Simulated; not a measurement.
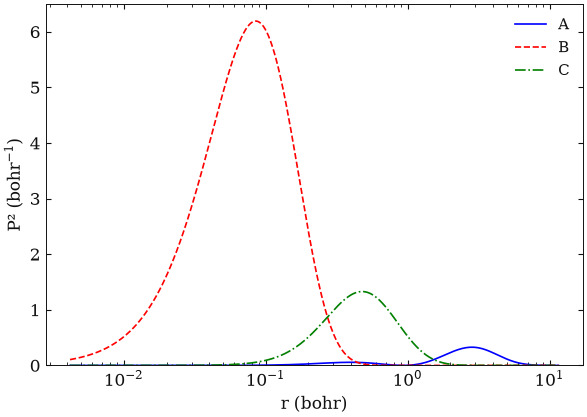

The Mg⁺ ion in the configuration [Ne] 3p1 (3p1/2: 1). Level of theory: Dirac Kohn-Sham, BLYP, spin-unpolarised, spherical densities, finite nucleus. Computed with the in-house radial solver.

The plot shows the radial probability densities P² (large components) of 1s, 3p1/2 and 2p3/2.

**Which curve belongs to which orbital?**

A is 3p1/2; B is 1s; C is 2p3/2. 1s: outer maximum at 0.0851 bohr, ⟨r⟩ = 0.131 bohr, 0 nodes, eigenvalue −1272 eV; 2p3/2: outer maximum at 0.477 bohr, ⟨r⟩ = 0.688 bohr, 0 nodes, eigenvalue −57.3 eV; 3p1/2: outer maximum at 2.84 bohr, ⟨r⟩ = 3.40 bohr, 1 node, eigenvalue −7.75 eV.

Run time: the run behind this took 0.06 s (wall time) on one thread (processor not recorded).
